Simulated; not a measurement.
## Magnetic state of FePt (Tetraferroplatinum) from several starts

Wanted: the moments of FePt (Tetraferroplatinum) and the energy of each order that was tried.

Program: an electronic-structure code. Level of theory: PBEsol; plane-wave spin-polarised DFT, collinear, default PAW files, self-consistent single point. Results are calculated unless marked as measured.

In doubt: warnings of the run leave room for a lower electronic state (steps 3, 5), so energies may not be the lowest and differences between runs may mislead.

## Step 1: Set-up

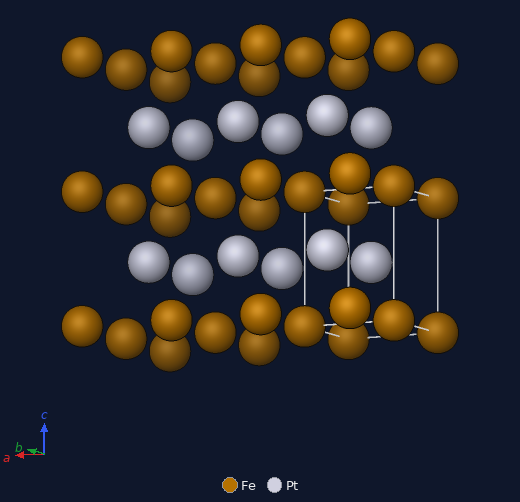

The starting structure, seen from a free direction (iron orange, platinum light grey). 3×2×2 cells are drawn. Some periodic images of atoms are drawn too.

As a file:

```cif
data_structure
_symmetry_space_group_name_H-M 'P4/mmm'
_symmetry_Int_Tables_number 123
_cell_length_a 2.7235
_cell_length_b 2.7235
_cell_length_c 3.7200
_cell_angle_alpha 90.000
_cell_angle_beta 90.000
_cell_angle_gamma 90.000
_cell_volume 27.59
loop_
_atom_site_label
_atom_site_type_symbol
_atom_site_symmetry_multiplicity
_atom_site_Wyckoff_symbol
_atom_site_fract_x
_atom_site_fract_y
_atom_site_fract_z
_atom_site_occupancy
Fe1 Fe 1 a 0.00000 0.00000 0.00000 1
Pt1 Pt 1 d 0.50000 0.50000 0.50000 1
```

## Step 2: Run 1 (ferro +)

The first start has every moment pointing the same way.

input.yaml

```yaml
crystal:
  lattice:
    - [2.7235, 0.0, 0.0]
    - [0.0, 2.7235, 0.0]
    - [0.0, 0.0, 3.72]
  atoms:
    - { symbol: Fe, position: [0.0, 0.0, 0.0], spin: 2.8 }
    - { symbol: Pt, position: [0.5, 0.5, 0.5] }
magnetization:
  spin_polarized: true
kpoints:
  mp_grid: { grid: [12, 12, 10] }
hamiltonian:
  xc: pbesol
scf:
  occupations: { method: fermi_dirac, width: 0.15 }
checkpoint:
  write: ground.run
  compress: false
  write_wavefunctions: false
  write_every: 100000
```

Started as:

```sh
> dft run input.yaml --threads 2 --pin off --max-ram 5120MiB --backend cpu --events-out ev --progress --plain --runs-dir out
```

Numbers of over 12 decimals in the logs are rounded to 6 here.

Log:

```text
Engine: dft, aarch64-unknown-linux-gnu
Pseudopotentials: kind: paw
Pseudopotential: Fe, paw, valence charge 16, recommended cutoff 420 eV (normal), Fe.paw
Pseudopotential: Pt, paw, valence charge 18, recommended cutoff 420 eV (normal), Pt.paw
Functional definition: PBEsol
  exchange = pbesol_x
  correlation = pbesol_c
Crystal: 2 atoms, lattice volume = 27.593 Å³
Basis set: ecut = 420 eV, 545 PW (Γ)
Bands: 23, of which v1, the nominal top of the filled ones, is band 17 counted from 1 (16 counted from 0)
Symmetry: 16 space group operations
Space group: P4/mmm (ITA 123), of the structure as read, at distance tolerance 3.0e-5 Å
Magnetic group: BNS 123.339 (UNI 999), of the structure as read, at distance tolerance 3.0e-5 Å
k-points: 168 of 1440
Non-local potential: Fe, projectors of the file, l = 0: 3, l = 1: 2, l = 2: 3, l = 3: 1
Non-local potential: Pt, projectors of the file, l = 0: 3, l = 1: 2, l = 2: 2, l = 3: 1
PAW form: soft (Blöchl's): semilocal exchange-correlation on the pseudo side does not see the compensation charge
PAW frozen core: Fe, regenerated for the run's functional, and the local potential with it (the file was generated under x = pbe(κ = 0.804, μ = 0.219515), c = pbe(β = 0.066725))
PAW frozen core: Pt, regenerated for the run's functional, and the local potential with it (the file was generated under x = pbe(κ = 0.804, μ = 0.219515), c = pbe(β = 0.066725))
PAW one-centre angular grid: Fe, 590 points (default); XC on 64 Gauss nodes
PAW one-centre angular grid: Pt, 590 points (default); XC on 64 Gauss nodes
Initial density: superposition of atomic densities (chi_scale 0.1, normalization cell)
Starting moments: Σ|m| = 2.8 μB on 1 of 2 sites
Initial wavefunctions: pseudopotential atomic-orbital guess
Functional: x = pbesol(κ = 0.804, μ = 0.123457), c = pbesol(β = 0.046)
SCF iter   1: F=—  HF=-16833.445691 eV  |F-HF|=—  |Δ(HF+E_count)|=         —  Δρ=7.18e-2 (↑4.67e-2 ↓7.18e-2)  dr2=5.06e0  dr2_m=6.22e-2  M=2.788 μB ∫|m|=2.850 μB  β_m=0.30  ethr=3.10e-3  ⟨swp⟩=4.5  Hψ=28194  notcnv=0
Mixer restart at iter 1: flushing history
preconditioner: auto → none  [metal: Δε(μ)=0.002 eV  Ē_g=9.211 eV  σ=0.150 eV  W_gap=0.00  n_scr=6 (ndim 8)  ℏωp=30.0 eV  f_vac=0.000  D(μ)=2.37/eV (n_scr^D=28)  sad-step TF]
SCF iter   2: F=—  HF=-16833.102414 eV  |F-HF|=—  |Δ(HF+E_count)|=   3.43e-1  Δρ=5.11e-2 (↑2.82e-2 ↓5.11e-2)  dr2=1.70e0  dr2_m=1.40e-1  M=3.022 μB ∫|m|=3.095 μB  β_m=0.51  ethr=3.10e-3  ⟨swp⟩=2.0  Hψ=12122  notcnv=0  defer=14
SCF iter   3: F=—  HF=-16833.093147 eV  |F-HF|=—  |Δ(HF+E_count)|=   9.27e-3  Δρ=1.92e-2 (↑1.58e-2 ↓1.92e-2)  dr2=2.54e-2  dr2_m=6.83e-2  M=3.275 μB ∫|m|=3.381 μB  β_m=0.70  ethr=3.10e-3  ⟨swp⟩=2.3  Hψ=12806  notcnv=0  defer=16
SCF iter   4: F=—  HF=-16833.119220 eV  |F-HF|=—  |Δ(HF+E_count)|=         —  Δρ=1.63e-2 (↑1.63e-2 ↓9.43e-3)  dr2=1.53e-1  dr2_m=7.37e-3  M=3.247 μB ∫|m|=3.372 μB  β_m=0.70  ethr=7.48e-5  ⟨swp⟩=2.0  Hψ=17760  notcnv=0  defer=19
Mixer restart at iter 4: flushing history
SCF iter   5: F=—  HF=-16833.223683 eV  |F-HF|=—  |Δ(HF+E_count)|=   1.04e-1  Δρ=2.99e-2 (↑2.63e-2 ↓2.99e-2)  dr2=8.39e-1  dr2_m=3.14e-3  M=3.323 μB ∫|m|=3.450 μB  β_m=0.44  ethr=7.48e-5  ⟨swp⟩=3.1  Hψ=17631  notcnv=1  defer=21  recentre
SCF iter   6: F=—  HF=-16833.106080 eV  |F-HF|=—  |Δ(HF+E_count)|=   1.18e-1  Δρ=4.65e-3 (↑4.65e-3 ↓2.30e-3)  dr2=4.51e-3  dr2_m=2.29e-3  M=3.269 μB ∫|m|=3.398 μB  β_m=0.70  ethr=7.48e-5  ⟨swp⟩=2.0  Hψ=17792  notcnv=0  defer=16
SCF iter   7: F=—  HF=-16833.107031 eV  |F-HF|=—  |Δ(HF+E_count)|=   9.51e-4  Δρ=1.30e-3 (↑1.30e-3 ↓9.11e-4)  dr2=9.53e-4  dr2_m=1.16e-5  M=3.274 μB ∫|m|=3.409 μB  β_m=0.56  ethr=1.33e-5  ⟨swp⟩=1.6  Hψ=10326  notcnv=0  defer=17
SCF iter   8: F=—  HF=-16833.106735 eV  |F-HF|=—  |Δ(HF+E_count)|=   2.96e-4  Δρ=4.63e-4 (↑2.27e-4 ↓4.63e-4)  dr2=3.96e-5  dr2_m=2.67e-5  M=3.272 μB ∫|m|=3.408 μB  β_m=0.52  ethr=2.80e-6  ⟨swp⟩=2.2  Hψ=11652  notcnv=0  defer=18
SCF iter   9: F=—  HF=-16833.106728 eV  |F-HF|=—  |Δ(HF+E_count)|=   6.17e-6  Δρ=9.26e-5 (↑6.92e-5 ↓9.26e-5)  dr2=1.70e-6  dr2_m=1.29e-6  M=3.272 μB ∫|m|=3.408 μB  β_m=0.76  ethr=1.16e-7  ⟨swp⟩=2.0  Hψ=9147  notcnv=0  defer=18
SCF iter  10: F=—  HF=-16833.106731 eV  |F-HF|=—  |Δ(HF+E_count)|=   3.00e-6  Δρ=2.50e-5 (↑1.12e-5 ↓2.50e-5)  dr2=1.77e-7  dr2_m=7.23e-8  M=3.272 μB ∫|m|=3.408 μB  β_m=0.71  ethr=4.99e-9  ⟨swp⟩=2.0  Hψ=10835  notcnv=0  defer=18
SCF iter  11: F=—  HF=-16833.106731 eV  |F-HF|=—  |Δ(HF+E_count)|=   2.70e-8  Δρ=8.12e-6 (↑3.73e-6 ↓8.12e-6)  dr2=1.41e-8  dr2_m=7.32e-9  M=3.272 μB ∫|m|=3.408 μB  β_m=0.85  ethr=5.20e-10  ⟨swp⟩=2.2  Hψ=10307  notcnv=0  defer=18
SCF iter  12: F=-16833.106731 eV  HF=-16833.106731 eV  |F-HF|=9.13e-10  |Δ(HF+E_count)|=  3.06e-10  Δρ=1.30e-6 (↑6.68e-7 ↓1.30e-6)  dr2=9.21e-10  dr2_m=4.34e-11  M=3.272 μB ∫|m|=3.408 μB  ethr=4.14e-11  ⟨swp⟩=1.0  Hψ=19500  notcnv=0
SCF 1 converged in 12 iterations: F = -16833.106731 eV  dr2 = 9.21e-10
  greatest PAW one-centre occupation: 1.003 electrons in one spin orbital (limit 2), on the Fe atom at site 0 (counted from 0), in its partial waves of l = 1
SCF converged after 12 iterations
Magnetization: 3.2721 μB (18.6360 up, 15.3640 down)
Absolute magnetization: 3.4089 μB (∫|ρ↑−ρ↓|, with the PAW one-centre terms)
Spin contamination: 0.0836 ħ² per cell (⟨S²⟩ above its minimum at these occupations)
Per-site moments (μB) at R_I (Å): [(2.936422, 1.104416), (0.379796, 1.104416)]
Free energy (F): -16833.106731 eV
Harris-Foulkes:  -16833.106731 eV  (|F-HF|=9.13e-10)
Internal energy: -16832.986586 eV  (E = F + TS)
E sigma→0 (E₀):  -16833.046659 eV
Entropy (-TS):   -0.120146 eV (-60.073 meV/atom)
Fermi energy:    20.407380 eV
--- Per-component energies (eV) ---
  E_band       = -371.884876
  E_kinetic    = 984.168685
  E_local      = -3649.779425  (includes V_loc(G=0)·N_el)
  E_nonlocal   = 426.248349
  E_hartree    = 1455.538754
  E_xc         = -376.547997
  E_vxc        = -452.613151  (∫ρ·V_xc dr)
  E_paw        = -10652.907722  (= ΣΔE_a)
  E_vpaw       = -590.989037  (= ΣTr[D̂ρ^β])
  E_aug_tail   = 0.001027  (compensation charges beyond the density's cutoff)
  E_ewald      = -5020.174440
  E_core_change = 0.466183  (= ΣΔE_core)
  E_smearing   = -0.120146  (= −TS)
  E_closure    = 0.000000  (closes the sum)
  Σ components = -16833.106731   (vs F -16833.106731, Δ=0.00e0)
```

It took 7.4 s on 2 threads of Arm Neoverse V2, shared host; peak memory 0.43 GiB.

Site moment by atom:

| atom | site moment (μB) |
| --- | --- |
| Fe1 | 2.94 |
| Pt2 | 0.38 |

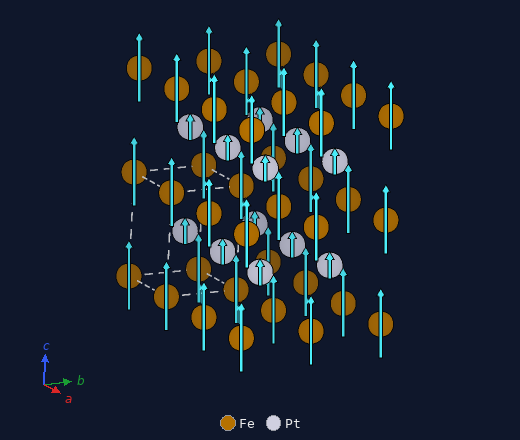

Site moment as arrows, the longest 2.94 μB. Up and down stand for the sign. Arrows give size and sign along the axis of quantisation, drawn up and down the page. Each arrow also spans its atom, so small moments look longer than they are. 3×2×2 cells are drawn. Some periodic images of atoms are drawn too.

The run ends ferromagnetic, with moments up to 2.94 μB.

## Step 3: Start 2: antiferro q=(0,1/2,1/2) +−

Wavevectors q are in fractions of the reciprocal vectors of the first cell as typed.

Now an order with opposed moments, at the same cutoff and smearing.

This order needs a doubled cell of 4 atoms.

input.yaml, the sections that differ from step 2:

```yaml
crystal:
  lattice:
    - [2.7235, 0.0, 0.0]
    - [0.0, 5.447, 0.0]
    - [0.0, 2.7235, 3.72]
  atoms:
    - { symbol: Fe, position: [0.0, 0.0, 0.0], spin: 2.8 }
    - { symbol: Fe, position: [0.0, 0.5, 0.0], spin: -2.8 }
    - { symbol: Pt, position: [0.5, 0.0, 0.5] }
    - { symbol: Pt, position: [0.5, 0.5, 0.5] }
kpoints:
  mp_grid: { grid: [12, 9, 9] }
# magnetization, hamiltonian, scf, checkpoint: as in step 2
```

Log:

```text
band count auto-derived: 46 (N_el = 68.0; filled up to band 34; 45 by the electrons, moments and atoms)
[...]
Crystal: 4 atoms, lattice volume = 55.186 Å³
Basis set: ecut = 420 eV, 1081 PW (Γ)
Bands: 46, of which v1, the nominal top of the filled ones, is band 34 counted from 1 (33 counted from 0)
Symmetry: 8 space group operations
[...]
k-points: 175 of 972
[...]
Starting moments: Σ|m| = 5.6 μB on 2 of 4 sites
Starting magnetic order: antiferromagnet; a translation exchanges its spin sublattices: spin-degenerate at every k-point
[...]
SCF iter   1: F=—  HF=-33666.712233 eV  |F-HF|=—  |Δ(HF+E_count)|=         —  Δρ=6.11e-2 (↑6.11e-2 ↓6.11e-2)  dr2=1.06e1  dr2_m=8.82e-2  M=0.000 μB ∫|m|=4.980 μB  β_m=0.30  ethr=3.10e-3  ⟨swp⟩=5.1  Hψ=25973  notcnv=0  defer=185
[...]
spin=Collinear: Kerker preconditioning applied to the charge; magnetization (m = ρ↑ − ρ↓) channel mixes plain (no charge-response kernel on spin).
SCF iter   2: F=—  HF=-33665.937435 eV  |F-HF|=—  |Δ(HF+E_count)|=   7.75e-1  Δρ=3.72e-2 (↑3.72e-2 ↓3.72e-2)  dr2=3.57e0  dr2_m=9.35e-2  M=0.000 μB ∫|m|=5.463 μB  β_m=0.47  ethr=3.10e-3  ⟨swp⟩=2.3  Hψ=12607  notcnv=0  defer=308
[...]
SCF iter  12: F=-33665.887031 eV  HF=-33665.887031 eV  |F-HF|=6.56e-9  |Δ(HF+E_count)|=   1.25e-8  Δρ=2.01e-6 (↑2.01e-6 ↓2.01e-6)  dr2=7.33e-9  dr2_m=5.32e-10  M=0.000 μB ∫|m|=6.010 μB  ethr=1.17e-10  ⟨swp⟩=1.0  Hψ=16800  notcnv=0
SCF 1 converged in 12 iterations: F = -33665.887031 eV  dr2 = 7.33e-9
[...]
WARN: an SCF from ferromagnetic starting moments (-2.88, -2.88, 0.00, 0.00 Bohr magnetons, atom by atom) was not made, by what the run has read of turns of its moments that order reads lower: the deck asks for what bars it, or types moments that do (magnetization.spin_polarized, in the input reference, names some of the keys), or the run goes by scf.lower_state_search: light, the default, which as a rule tries one only behind a close that has lost an order of both signs, or on which an open d or half-filled 4f shell of a PAW file has lost a moment that was set nearer to Hund's than to what is left; [rest of the remark cut]
SCF converged after 12 iterations
Magnetization: 0.0000 μB (34.0000 up, 34.0000 down)
Absolute magnetization: 6.0021 μB (∫|ρ↑−ρ↓|, with the PAW one-centre terms)
[...]
Per-site moments (μB) at R_I (Å): [(2.861289, 1.104416), (-2.861289, 1.104416), (-9.499920730471284e-16, 1.104416), (9.499920730471284e-16, 1.104416)]
Free energy (F): -33665.887031 eV
[...]
Internal energy: -33665.513637 eV  (E = F + TS)
E sigma→0 (E₀):  -33665.700334 eV
Entropy (-TS):   -0.373393 eV (-93.348 meV/atom)
Fermi energy:    20.505667 eV
[...]
```

Run time: 18 s. Hardware: 2 threads; peak memory 0.79 GiB; 36 s of CPU time.

Site moment by atom:

| atom | site moment (μB) |
| --- | --- |
| Fe1 | 2.86 |
| Fe2 | -2.86 |
| Pt3 | 0.00 |
| Pt4 | 0.00 |

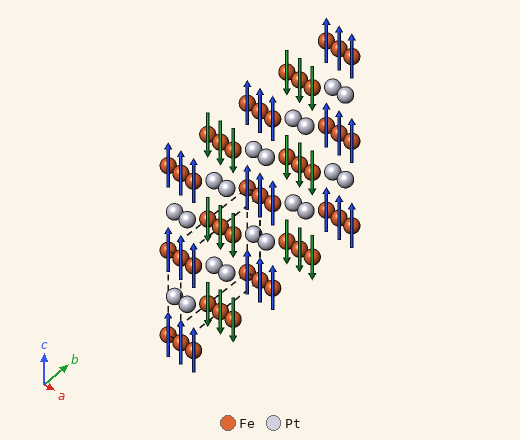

Site moment as arrows, the longest 2.86 μB. Up and down stand for the sign. Arrows give size and sign along the axis of quantisation, drawn up and down the page. The two directions have two colours. 2×2×2 cells are drawn. Some periodic images of atoms are drawn too.

The run ends antiferromagnetic, with moments up to 2.86 μB, 81.6 meV an atom above the first run in free energy.

## Step 4: Order 3, typed as antiferro q=(1/2,1/2,1/2) +−

A self-consistent run from these starting moments shows which magnetic state they lead to.

This order needs a doubled cell of 4 atoms.

This run holds the same structure in another cell (a 2.724 → 5.447 Å, b 5.447 → 3.852 Å, α 53.8 → 65.3°, β 90.0 → 53.8°, γ 90.0 → 45.0°).

input.yaml, the sections that differ from step 3:

```yaml
crystal:
  lattice:
    - [5.447, 0.0, 0.0]
    - [2.7235, 2.7235, 0.0]
    - [2.7235, 0.0, 3.72]
  atoms:
    - { symbol: Fe, position: [0.0, 0.0, 0.0], spin: 2.8 }
    - { symbol: Fe, position: [0.5, 0.0, 0.0], spin: -2.8 }
    - { symbol: Pt, position: [0.75, 0.5, 0.5] }
    - { symbol: Pt, position: [0.25, 0.5, 0.5] }
kpoints:
  mp_grid: { grid: [12, 12, 12] }
# magnetization, hamiltonian, scf, checkpoint: as in step 3
```

Log:

```text
[...]
Crystal: 4 atoms, lattice volume = 55.186 Å³
Basis set: ecut = 420 eV, 1081 PW (Γ)
Bands: 46, of which v1, the nominal top of the filled ones, is band 34 counted from 1 (33 counted from 0)
Symmetry: 16 space group operations
[...]
k-points: 163 of 1728
[...]
Starting moments: Σ|m| = 5.6 μB on 2 of 4 sites
[...]
Absolute magnetization: 6.0820 μB (∫|ρ↑−ρ↓|, with the PAW one-centre terms)
[...]
Per-site moments (μB) at R_I (Å): [(2.880658, 1.104416), (-2.880658, 1.104416), (8.22148355911537e-18, 1.104416), (-8.221483559115286e-18, 1.104416)]
Free energy (F): -33666.159754 eV
[...]
Internal energy: -33665.839779 eV  (E = F + TS)
E sigma→0 (E₀):  -33665.999767 eV
Entropy (-TS):   -0.319976 eV (-79.994 meV/atom)
Fermi energy:    20.622196 eV
[...]
[key lines of the parts left out:]
SCF converged after 12 iterations
Magnetization: 0.0000 μB (34.0000 up, 34.0000 down)
```

Elapsed: 16 s, on 2 threads; peak memory 0.77 GiB.

Site moment by atom:

| atom | site moment (μB) |
| --- | --- |
| Fe1 | 2.88 |
| Fe2 | -2.88 |
| Pt3 | 0.00 |
| Pt4 | 0.00 |

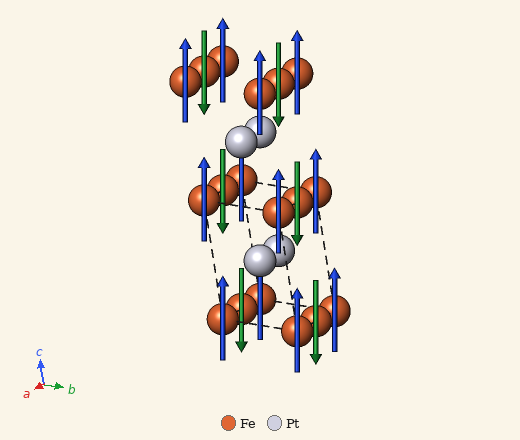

Site moment as arrows, the longest 2.88 μB. Up and down stand for the sign. Arrows give size and sign along the axis of quantisation, drawn up and down the page. The two directions have two colours. 1×1×2 cells are drawn. Some periodic images of atoms are drawn too.

The run ends antiferromagnetic, with moments up to 2.88 μB, 13.4 meV an atom above the first run in free energy.

## Step 5: Order 4, typed as antiferro q=(1/2,1/2,0) +−

A self-consistent run from these starting moments shows which magnetic state they lead to.

This order needs a doubled cell of 4 atoms.

This run holds the same structure in another cell (c 4.610 → 3.720 Å, α 65.3 → 90.0°, β 53.8 → 90.0°).

input.yaml, the sections that differ from step 4:

```yaml
crystal:
  lattice:
    - [5.447, 0.0, 0.0]
    - [2.7235, 2.7235, 0.0]
    - [0.0, 0.0, 3.72]
  atoms:
    - { symbol: Fe, position: [0.0, 0.0, 0.0], spin: 2.8 }
    - { symbol: Fe, position: [0.5, 0.0, 0.0], spin: -2.8 }
    - { symbol: Pt, position: [0.0, 0.5, 0.5] }
    - { symbol: Pt, position: [0.5, 0.5, 0.5] }
kpoints:
  mp_grid: { grid: [6, 12, 10] }
# magnetization, hamiltonian, scf, checkpoint: as in step 4
```

Log:

```text
[...]
Crystal: 4 atoms, lattice volume = 55.186 Å³
Basis set: ecut = 420 eV, 1077 PW (Γ)
Bands: 46, of which v1, the nominal top of the filled ones, is band 34 counted from 1 (33 counted from 0)
Symmetry: 16 space group operations
[...]
k-points: 96 of 720
[...]
Starting moments: Σ|m| = 5.6 μB on 2 of 4 sites
[...]
Absolute magnetization: 5.6167 μB (∫|ρ↑−ρ↓|, with the PAW one-centre terms)
[...]
Per-site moments (μB) at R_I (Å): [(2.695638, 1.104416), (-2.695638, 1.104416), (-3.9894627128878946e-16, 1.104416), (3.9894627128878946e-16, 1.104416)]
Free energy (F): -33665.791340 eV
[...]
Internal energy: -33665.290644 eV  (E = F + TS)
E sigma→0 (E₀):  -33665.540992 eV
Entropy (-TS):   -0.500695 eV (-125.174 meV/atom)
Fermi energy:    20.680856 eV
[...]
[key lines of the parts left out:]
SCF converged after 13 iterations
Magnetization: 0.0000 μB (34.0000 up, 34.0000 down)
```

Run time: 11 s. Hardware: 2 threads; peak memory 0.61 GiB.

The run ends antiferromagnetic, with moments up to 2.70 μB, 106 meV an atom above the first run in free energy.

(Part 1 of 2 ends here.)

[Logs and program files are shortened in this print: banners, set-up blocks, solver, clock and traceback lines can be left out without a mark of their own.]

[Logs are printed without paths, hosts, clocks, repeated set-up lines and the standing remarks that a program may print on its own settings, such as how far it seeks lower states.]

[Hosts, paths, dates, database ids (printed as entryN), source tags and the programs' standing remarks are cut or masked in the printed files.]

[Where a cell is said to come from a database of computed structures, the database is the Materials Project.]
